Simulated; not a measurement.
# Phonon dispersion of NaH by PBEsol and PBE

NaH, cubic, space group Fm3̄m (No. 225). Each set was computed at the lattice constants that its functional gives at zero pressure. Both runs share their settings: phonons by linear response on a 4 × 4 × 4 mesh of wavevectors (a plane-wave cutoff of 420 eV and 8 × 8 × 8 k-points).

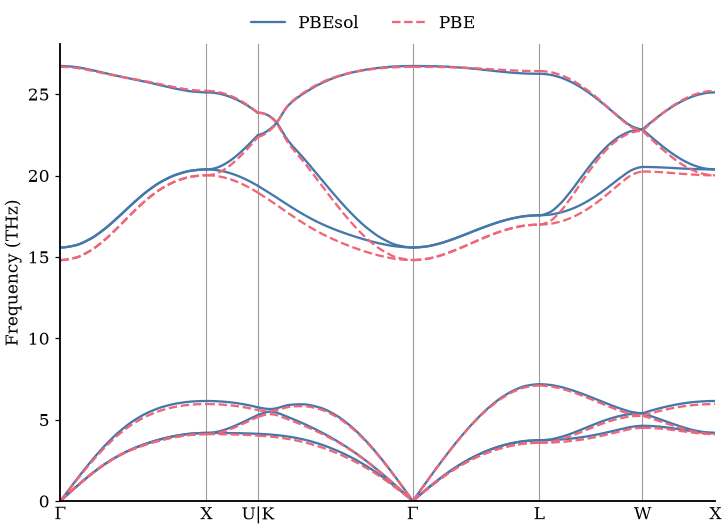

| functional | lattice constants | highest frequency on the path |
| --- | --- | --- |
| PBEsol | a = 4.791 Å | 26.73 THz |
| PBE | a = 4.832 Å | 26.68 THz |

PBEsol has the smaller cell and the higher top frequency, PBE the larger cell and the lower: 2.6 % more volume goes with a top frequency 0.2 % lower. At X the lowest branch lies at 4.19 THz (PBEsol) and 4.11 THz (PBE).

What the underlying runs cost (DFPT phonons, NaH, 2 atoms, k-mesh 8×8×8, cutoff 420 eV, q-mesh 4×4×4), all on 4 threads of Arm Neoverse V1, shared host:

| level | wall time |
| --- | --- |
| PBEsol | 22 s |
| PBE | 20 s |
